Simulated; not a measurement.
**Al2H (doublet): wave-function methods side by side at scale of all distances = 0.870, 6-31G**

Aim: climb from Hartree-Fock through coupled cluster and multireference methods for Al2H (doublet) at one geometry and basis, and see what each rung misses.

Method: 6-31G, core rule «outside noble gas», up to 10 orbitals frozen; program: unnamed code, Gaussian basis.

The runs, in order: UHF; CCSD(T) on ROHF; CCSD(T) on UHF; BCCD(T) on ROHF; CISD; CCSDT(Q) on ROHF; CCSDT(Q) on UHF; CISDTQ; CCSDTQ on ROHF; CCSDTQ on UHF; CASSCF and MRCISD+Q, 3 electrons in 3 orbitals; CASSCF and NEVPT2, 3 electrons in 3 orbitals; CASSCF and MRCISD+Q, 7 electrons in 9 orbitals; CASSCF and NEVPT2, 7 electrons in 9 orbitals; Full CI.

19 further runs of the same task are left out: 1 for a known fault of the program, 1 for a mislabelled method, 14 that didn't finish, 3 set aside as unsound or not needed.

### 1 The system

The geometry derives from a PBE0/def2-TZVP stationary point (not a proven minimum). All distances are scaled together.

3 atoms, charge 0, spin multiplicity 2.

Atoms are counted from 1 here; the program's logs count them from 0.

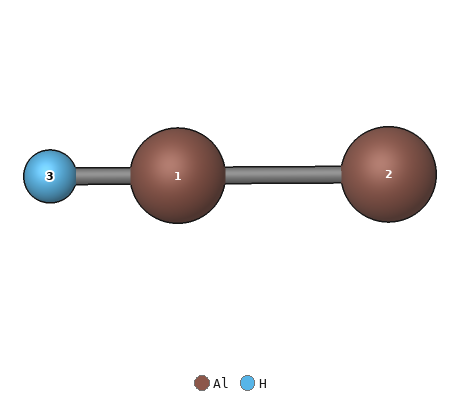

The geometry (aluminium brown, hydrogen blue); atoms are numbered from 1 in the order of the file.

In the tables R marks a restricted open-shell determinant and U an unrestricted one; 'pair' is the active space of 3 electrons in 3 orbitals; 'valence' is the active space of 7 electrons in 9 orbitals; energies count from the table's Hartree-Fock row.

### 2 UHF

Input file in.yaml:

```yaml
crystal:
  periodic: [false, false, false]
  atoms:
    - {symbol: Al, position_ang: [0.000000, 0.000000, 0.306735]}
    - {symbol: Al, position_ang: [0.000000, 0.000000, -2.022201]}
    - {symbol: H, position_ang: [0.000000, 0.000000, 1.715465]}
basis:
  gaussian: {orbitals: 6-31G}
magnetization: {spin_polarized: true, initial_magnetization: 1}
hamiltonian: {xc: hf}
output: {orbitals: {seedname: orbitals}}
```

Launch:

```console
dft run in.yaml --threads 1 --pin off --events-out ev --progress --plain --max-ram 2393MiB
```

Log:

```text
Functional definition: HF
  name "HF"
  cite "Fock, Z. Phys. 61, 126 (1930) doi:10.1007/BF01340294"
  parent pbe
  exchange = exact_x
  correlation = 0
308 factors; integrals over basis functions are off by at most 1.2e-4 eV
mean field evaluation 1: about -13176.9519 eV, gradient 4.7e0 eV
mean field evaluation 2: about -13176.9568 eV, gradient 4.7e0 eV
mean field evaluation 4: about -13177.3777 eV, gradient 5.9e-1 eV
mean field evaluation 8: about -13177.4064 eV, gradient 3.4e-3 eV
mean field evaluation 16: about -13177.5972 eV, gradient 1.4e-1 eV
mean field evaluation 32: about -13177.4064 eV, gradient 7.8e-3 eV
mean field evaluation 64: about -13176.8285 eV, gradient 3.1e0 eV
mean field evaluation 96: about -13176.7607 eV, gradient 3.2e0 eV
mean field evaluation 128: about -13177.3942 eV, gradient 2.6e-1 eV
mean field evaluation 160: about -13177.4019 eV, gradient 3.6e-1 eV
mean field evaluation 192: about -13177.3985 eV, gradient 1.4e-1 eV
mean field -13177.59917580 eV, -484.2678376130 hartree, gradient 1.8e-5 eV, S^2 1.398596; 8 other end points of the search recorded, 0 dependent functions left out
reference -13177.59917580 eV, -484.2678376130 hartree; 14, 13 occupied and 14, 15 virtual orbitals, 308 factors
Total energy: -13177.59917580 eV, -484.2678376130 hartree
```

Run time: 3.6 s. Hardware: 1 thread of Intel Xeon Platinum 8488C, shared host.

From the report: ⟨S²⟩ of the determinant 1.399 (pure doublet: 0.75). The determinant is far from a pure spin state, so its energy mixes those of several spin states (harmless only where they are near-degenerate, as at dissociation).

### 3 CCSD(T) on ROHF

Edit in.yaml of step 2 so:

```diff
@@ -8,4 +8,4 @@
   gaussian: {orbitals: 6-31G}
-magnetization: {spin_polarized: true, initial_magnetization: 1}
-hamiltonian: {xc: hf}
-output: {orbitals: {seedname: orbitals}}
+magnetization: {spin_polarized: false, initial_magnetization: 1}
+correlation: {method: ccsd_t, electrons: outside_noble_gas}
+output: {forces: true}
```

The command is unchanged.

Log, shortened:

```text
Functional definition: HF
  name "HF"
  cite "Fock, Z. Phys. 61, 126 (1930) doi:10.1007/BF01340294"
  parent pbe
[...]
308 factors; integrals over basis functions are off by at most 1.2e-4 eV
[...]
mean field -13177.37777437 eV, -484.2597012607 hartree, gradient 5.2e-6 eV, S^2 0.750000; 10 other end points of the search recorded, 0 dependent functions left out
[...]
determinant -13177.37777437 eV, -484.2597012607 hartree, with singles and doubles -13179.44292118 eV, -484.3355940060 hartree
determinant -13176.39146875 eV, -484.2234551977 hartree, with singles and doubles -13178.59625997 eV, -484.3044797804 hartree
determinant -13174.51048736 eV, -484.1543304067 hartree, with singles and doubles -13177.01090290 eV, -484.2462189829 hartree
determinant -13174.22435603 eV, -484.1438152741 hartree, with singles and doubles -13176.54253928 eV, -484.2290069373 hartree
unrestricted determinant -13177.59917580 eV, -484.2678376130 hartree, S^2 1.3986
10 core orbitals not correlated: weight in the atoms' cores, before any rotation towards them, 1.000 or more for the frozen orbitals, at most 0.000 for the correlated occupied ones
reference -13177.37777437 eV, -484.2597012607 hartree; 4, 3 occupied and 14, 15 virtual orbitals, 308 factors
second order -1.37162672 eV of doubles, -0.01223656 eV of singles
cycle   1  -2.06487790 eV  change    2.7e-4 eV  update   1.2e-3
[...]
cycle   9  -2.06500704 eV  change    7.3e-7 eV  update   4.1e-7
perturbative correction -0.04527980 eV, -0.0016640020 hartree
[...]
Total energy: -13179.48806121 eV, -484.3372528717 hartree
Atom 0 at     0.000000     0.000000     0.306735 Å, force    -0.000000     0.000000    -0.643661 eV/Å
Atom 1 at     0.000000     0.000000    -2.022201 Å, force     0.000000    -0.000000    -3.644111 eV/Å
Atom 2 at     0.000000     0.000000     1.715465 Å, force    -0.000000    -0.000000     4.287772 eV/Å
Dipole moment:    -0.000000    -0.000000     0.242958 e Å
```

Run time: 2.7 s. Hardware: 1 thread of Intel Xeon Platinum 8488C, shared host.

From the report: correlation -2.1103 eV; T1 0.022; largest double amplitude 0.10.

### 4 CCSD(T) on UHF

Edit in.yaml of step 3 so:

```diff
@@ -8,3 +8,3 @@
   gaussian: {orbitals: 6-31G}
-magnetization: {spin_polarized: false, initial_magnetization: 1}
+magnetization: {spin_polarized: true, initial_magnetization: 1}
 correlation: {method: ccsd_t, electrons: outside_noble_gas}
```

Launched as before.

Log, shortened:

```text
Functional definition: HF
  name "HF"
  cite "Fock, Z. Phys. 61, 126 (1930) doi:10.1007/BF01340294"
  parent pbe
[...]
308 factors; integrals over basis functions are off by at most 1.2e-4 eV
[...]
mean field -13177.59917580 eV, -484.2678376130 hartree, gradient 3.5e-6 eV, S^2 1.398597; 26 other end points of the search recorded, 0 dependent functions left out
determinant -13177.59917580 eV, -484.2678376130 hartree, with singles and doubles -13179.43376088 eV, -484.3352573711 hartree
determinant -13177.13970973 eV, -484.2509525467 hartree, with singles and doubles -13179.09695771 eV, -484.3228800830 hartree
determinant -13177.02261008 eV, -484.2466492137 hartree, with singles and doubles -13179.10345052 eV, -484.3231186893 hartree
determinant -13176.69479776 eV, -484.2346023330 hartree, with singles and doubles -13178.57698163 eV, -484.3037713146 hartree
[...]
10 core orbitals not correlated: weight in the atoms' cores, before any rotation towards them, 1.000 or more for the frozen orbitals, at most 0.000 for the correlated occupied ones
reference -13177.59917580 eV, -484.2678376130 hartree; 4, 3 occupied and 14, 15 virtual orbitals, 308 factors
second order -1.17689052 eV of doubles, -0.00000000 eV of singles
cycle   1  -1.84684775 eV  change    1.8e-7 eV  update   5.3e-6
[...]
cycle  11  -1.84683619 eV  change    2.1e-8 eV  update   5.2e-7
perturbative correction -0.05190400 eV, -0.0019074367 hartree
[...]
WARN: the results are in doubt because the forces break the atoms' symmetry
Total energy: -13179.49791599 eV, -484.3376150280 hartree
Atom 0 at     0.000000     0.000000     0.306735 Å, force     0.000000    -0.004828    -1.133436 eV/Å
Atom 1 at     0.000000     0.000000    -2.022201 Å, force    -0.000000     0.001819    -3.047434 eV/Å
Atom 2 at     0.000000     0.000000     1.715465 Å, force    -0.000000     0.003009     4.180870 eV/Å
Dipole moment:     0.000000     0.004464     0.179482 e Å
In doubt: the forces break the atoms' symmetry
```

Wall time 5.5 s (1 thread of Intel Xeon Platinum 8488C, shared host).

From the report: ⟨S²⟩ of the determinant 1.399 (pure doublet: 0.75); correlation -1.8987 eV; T1 0.054; largest double amplitude 0.13. The determinant is far from a pure spin state, so its energy mixes those of several spin states (harmless only where they are near-degenerate, as at dissociation). The program marks this result as in doubt; its last lines say why.

### 5 BCCD(T) on ROHF

Edit in.yaml of step 4 so:

```diff
@@ -8,4 +8,3 @@
   gaussian: {orbitals: 6-31G}
-magnetization: {spin_polarized: true, initial_magnetization: 1}
-correlation: {method: ccsd_t, electrons: outside_noble_gas}
-output: {forces: true}
+magnetization: {spin_polarized: false, initial_magnetization: 1}
+correlation: {method: bccd_t, electrons: outside_noble_gas}
```

Launched as before.

Log, shortened:

```text
Functional definition: HF
  name "HF"
  cite "Fock, Z. Phys. 61, 126 (1930) doi:10.1007/BF01340294"
  parent pbe
[...]
308 factors; integrals over basis functions are off by at most 1.2e-4 eV
[...]
mean field -13177.37777437 eV, -484.2597012607 hartree, gradient 5.2e-6 eV, S^2 0.750000; 10 other end points of the search recorded, 0 dependent functions left out
[...]
determinant -13177.37777437 eV, -484.2597012607 hartree, with singles and doubles -13179.44292118 eV, -484.3355940060 hartree
determinant -13176.39146875 eV, -484.2234551977 hartree, with singles and doubles -13178.59625997 eV, -484.3044797804 hartree
determinant -13174.51048736 eV, -484.1543304067 hartree, with singles and doubles -13177.01090290 eV, -484.2462189829 hartree
determinant -13174.22435603 eV, -484.1438152741 hartree, with singles and doubles -13176.54253928 eV, -484.2290069373 hartree
unrestricted determinant -13177.59917580 eV, -484.2678376130 hartree, S^2 1.3986
10 core orbitals not correlated: weight in the atoms' cores, before any rotation towards them, 1.000 or more for the frozen orbitals, at most 0.000 for the correlated occupied ones
reference -13177.37777437 eV, -484.2597012607 hartree; 4, 3 occupied and 14, 15 virtual orbitals, 308 factors
second order -1.37162672 eV of doubles, -0.01223656 eV of singles
cycle   1  -2.06674417 eV  change   -1.6e-3 eV  update   4.0e-3
[...]
cycle   9  -2.06558662 eV  change    9.4e-7 eV  update   4.6e-6
perturbative correction -0.04527965 eV, -0.0016639964 hartree
Total energy: -13179.48864064 eV, -484.3372741653 hartree
```

Wall time 2.1 s (1 thread of Intel Xeon Platinum 8488C, shared host).

From the report: correlation -2.1109 eV; largest double amplitude 0.11.

### 6 CISD

Edit in.yaml of step 5 so:

```diff
@@ -9,2 +9,2 @@
 magnetization: {spin_polarized: false, initial_magnetization: 1}
-correlation: {method: bccd_t, electrons: outside_noble_gas}
+correlation: {active_space: {ras: {orbitals: [3, 1, 14], electrons: 7, max_holes: 2, max_particles: 2}, fixed_orbitals: true}}
```

Same command.

Log:

```text
Functional definition: HF
  name "HF"
  cite "Fock, Z. Phys. 61, 126 (1930) doi:10.1007/BF01340294"
  parent pbe
  exchange = exact_x
  correlation = 0
308 factors; integrals over basis functions are off by at most 1.2e-4 eV
mean field evaluation 1: about -13176.9464 eV, gradient 6.5e0 eV
mean field evaluation 2: about -13176.9507 eV, gradient 6.5e0 eV
mean field evaluation 4: about -13177.3602 eV, gradient 6.9e-1 eV
mean field evaluation 8: about -13177.3778 eV, gradient 1.3e-3 eV
mean field evaluation 16: about -13174.5105 eV, gradient 4.3e-4 eV
mean field evaluation 32: about -13176.3929 eV, gradient 2.1e-2 eV
mean field evaluation 64: about -13177.3747 eV, gradient 3.4e-1 eV
mean field evaluation 96: about -13177.3726 eV, gradient 3.3e-1 eV
mean field -13177.37777437 eV, -484.2597012607 hartree, gradient 5.2e-6 eV, S^2 0.750000; 9 other end points of the search recorded, 0 dependent functions left out
reference -13177.37777437 eV, -484.2597012607 hartree; 14, 13 occupied and 14, 15 virtual orbitals, 308 factors
state -13179.33752670 eV, -484.3317208304 hartree
Total energy: -13179.33752670 eV, -484.3317208304 hartree
```

Run time: 0.94 s. Hardware: 1 thread of Intel Xeon Platinum 8488C, shared host.

From the report: 1,630 determinants.

### 7 CCSDT(Q) on ROHF

Edit in.yaml of step 6 so:

```diff
@@ -9,2 +9,2 @@
 magnetization: {spin_polarized: false, initial_magnetization: 1}
-correlation: {active_space: {ras: {orbitals: [3, 1, 14], electrons: 7, max_holes: 2, max_particles: 2}, fixed_orbitals: true}}
+correlation: {method: ccsdt_q, electrons: outside_noble_gas}
```

Launched as before.

Log, shortened:

```text
Functional definition: HF
  name "HF"
  cite "Fock, Z. Phys. 61, 126 (1930) doi:10.1007/BF01340294"
  parent pbe
[...]
536 factors; integrals over basis functions are off by at most 7.9e-8 eV
[...]
mean field -13177.37786819 eV, -484.2597047083 hartree, gradient 5.9e-6 eV, S^2 0.750000; 10 other end points of the search recorded, 0 dependent functions left out
[...]
determinant -13177.37786819 eV, -484.2597047083 hartree, with singles and doubles -13179.44302534 eV, -484.3355978341 hartree
determinant -13176.39155712 eV, -484.2234584451 hartree, with singles and doubles -13178.59636069 eV, -484.3044834820 hartree
determinant -13174.51062266 eV, -484.1543353785 hartree, with singles and doubles -13177.01104067 eV, -484.2462240457 hartree
determinant -13174.22443745 eV, -484.1438182661 hartree, with singles and doubles -13176.54263561 eV, -484.2290104775 hartree
unrestricted determinant -13177.59928689 eV, -484.2678416957 hartree, S^2 1.3986
10 core orbitals not correlated: weight in the atoms' cores, before any rotation towards them, 1.000 or more for the frozen orbitals, at most 0.000 for the correlated occupied ones
reference -13177.37786819 eV, -484.2597047083 hartree; 4, 3 occupied and 14, 15 virtual orbitals, 536 factors
second order -1.37165187 eV of doubles, -0.01223608 eV of singles
cycle   1  -1.79682177 eV  change   -4.1e-1 eV  update   8.1e-2
[...]
cycle  18  -2.13270743 eV  change   -7.2e-7 eV  update   6.2e-7
perturbative correction -0.00328453 eV, -0.0001207043 hartree
Total energy: -13179.51386015 eV, -484.3382009652 hartree
```

Run time: 5.5 s. Hardware: 1 thread of Intel Xeon Platinum 8488C, shared host.

From the report: correlation -2.1360 eV; T1 0.024; largest double amplitude 0.13.

### 8 CCSDT(Q) on UHF

Edit in.yaml of step 7 so:

```diff
@@ -8,3 +8,3 @@
   gaussian: {orbitals: 6-31G}
-magnetization: {spin_polarized: false, initial_magnetization: 1}
+magnetization: {spin_polarized: true, initial_magnetization: 1}
 correlation: {method: ccsdt_q, electrons: outside_noble_gas}
```

Launched as before.

Log, shortened:

```text
Functional definition: HF
  name "HF"
  cite "Fock, Z. Phys. 61, 126 (1930) doi:10.1007/BF01340294"
  parent pbe
[...]
536 factors; integrals over basis functions are off by at most 7.9e-8 eV
[...]
mean field -13177.59928689 eV, -484.2678416957 hartree, gradient 3.6e-6 eV, S^2 1.398619; 25 other end points of the search recorded, 0 dependent functions left out
determinant -13177.59928689 eV, -484.2678416957 hartree, with singles and doubles -13179.43387391 eV, -484.3352615252 hartree
determinant -13177.13983112 eV, -484.2509570076 hartree, with singles and doubles -13179.09708501 eV, -484.3228847613 hartree
determinant -13177.02273275 eV, -484.2466537218 hartree, with singles and doubles -13179.10358375 eV, -484.3231235855 hartree
determinant -13176.69489729 eV, -484.2346059909 hartree, with singles and doubles -13178.57708255 eV, -484.3037750232 hartree
[...]
determinant -13177.02273275 eV, -484.2466537218 hartree, with singles and doubles -13179.17929381 eV, -484.3259058790 hartree
determinant -13177.40654109 eV, -484.2607584180 hartree, with singles and doubles -13179.44337827 eV, -484.3356108040 hartree
determinant -13177.40654109 eV, -484.2607584180 hartree, with singles and doubles -13179.44316627 eV, -484.3356030129 hartree
10 core orbitals not correlated: weight in the atoms' cores, before any rotation towards them, 1.000 or more for the frozen orbitals, at most 0.000 for the correlated occupied ones
reference -13177.59928689 eV, -484.2678416957 hartree; 4, 3 occupied and 14, 15 virtual orbitals, 536 factors
second order -1.17689895 eV of doubles, -0.00000000 eV of singles
cycle   1  -1.53314435 eV  change   -3.6e-1 eV  update   7.6e-2
[...]
cycle   8  -1.90909243 eV  change   -1.4e-7 eV  update   1.4e-7
perturbative correction -0.00454975 eV, -0.0001672001 hartree
Total energy: -13179.51292907 eV, -484.3381667485 hartree
```

Run time: 13 s. Hardware: 1 thread of Intel Xeon Platinum 8488C, shared host.

From the report: ⟨S²⟩ of the determinant 1.399 (pure doublet: 0.75); correlation -1.9136 eV; T1 0.156; largest double amplitude 0.17. The determinant is far from a pure spin state, so its energy mixes those of several spin states (harmless only where they are near-degenerate, as at dissociation).

### 9 CISDTQ

Edit in.yaml of step 8 so:

```diff
@@ -8,3 +8,3 @@
   gaussian: {orbitals: 6-31G}
-magnetization: {spin_polarized: true, initial_magnetization: 1}
-correlation: {method: ccsdt_q, electrons: outside_noble_gas}
+magnetization: {spin_polarized: false, initial_magnetization: 1}
+correlation: {active_space: {ras: {orbitals: [3, 1, 14], electrons: 7, max_holes: 4, max_particles: 4}, fixed_orbitals: true}}
```

The command is unchanged.

Log:

```text
Functional definition: HF
  name "HF"
  cite "Fock, Z. Phys. 61, 126 (1930) doi:10.1007/BF01340294"
  parent pbe
  exchange = exact_x
  correlation = 0
308 factors; integrals over basis functions are off by at most 1.2e-4 eV
mean field evaluation 1: about -13176.9464 eV, gradient 6.5e0 eV
mean field evaluation 2: about -13176.9507 eV, gradient 6.5e0 eV
mean field evaluation 4: about -13177.3602 eV, gradient 6.9e-1 eV
mean field evaluation 8: about -13177.3778 eV, gradient 1.3e-3 eV
mean field evaluation 16: about -13174.5105 eV, gradient 4.3e-4 eV
mean field evaluation 32: about -13176.3929 eV, gradient 2.1e-2 eV
mean field evaluation 64: about -13177.3747 eV, gradient 3.4e-1 eV
mean field evaluation 96: about -13177.3726 eV, gradient 3.3e-1 eV
mean field -13177.37777437 eV, -484.2597012607 hartree, gradient 5.2e-6 eV, S^2 0.750000; 9 other end points of the search recorded, 0 dependent functions left out
reference -13177.37777437 eV, -484.2597012607 hartree; 14, 13 occupied and 14, 15 virtual orbitals, 308 factors
state -13179.50981623 eV, -484.3380523538 hartree
Total energy: -13179.50981623 eV, -484.3380523538 hartree
```

It took 3.6 s on 1 thread of Intel Xeon Platinum 8488C, shared host.

From the report: 99,011 determinants.

### 10 CCSDTQ on ROHF

Edit in.yaml of step 9 so:

```diff
@@ -9,2 +9,2 @@
 magnetization: {spin_polarized: false, initial_magnetization: 1}
-correlation: {active_space: {ras: {orbitals: [3, 1, 14], electrons: 7, max_holes: 4, max_particles: 4}, fixed_orbitals: true}}
+correlation: {method: ccsdtq, electrons: outside_noble_gas}
```

Launched as before.

Log, shortened:

```text
Functional definition: HF
  name "HF"
  cite "Fock, Z. Phys. 61, 126 (1930) doi:10.1007/BF01340294"
  parent pbe
[...]
536 factors; integrals over basis functions are off by at most 7.9e-8 eV
[...]
mean field -13177.37786819 eV, -484.2597047083 hartree, gradient 5.9e-6 eV, S^2 0.750000; 10 other end points of the search recorded, 0 dependent functions left out
[...]
determinant -13177.37786819 eV, -484.2597047083 hartree, with singles and doubles -13179.44302534 eV, -484.3355978341 hartree
determinant -13176.39155712 eV, -484.2234584451 hartree, with singles and doubles -13178.59636069 eV, -484.3044834820 hartree
determinant -13174.51062266 eV, -484.1543353785 hartree, with singles and doubles -13177.01104067 eV, -484.2462240457 hartree
determinant -13174.22443745 eV, -484.1438182661 hartree, with singles and doubles -13176.54263561 eV, -484.2290104775 hartree
unrestricted determinant -13177.59928689 eV, -484.2678416957 hartree, S^2 1.3986
10 core orbitals not correlated: weight in the atoms' cores, before any rotation towards them, 1.000 or more for the frozen orbitals, at most 0.000 for the correlated occupied ones
reference -13177.37786819 eV, -484.2597047083 hartree; 4, 3 occupied and 14, 15 virtual orbitals, 536 factors
second order -1.37165187 eV of doubles, -0.01223608 eV of singles
cycle   1  -1.79682177 eV  change   -4.1e-1 eV  update   8.1e-2
[...]
cycle  21  -2.13719424 eV  change    6.6e-8 eV  update   6.2e-7
Total energy: -13179.51506242 eV, -484.3382451478 hartree
```

Wall time 24 s (1 thread of Intel Xeon Platinum 8488C, shared host).

From the report: correlation -2.1372 eV; T1 0.024; largest double amplitude 0.13.

(Continued in part 2 of 2.)
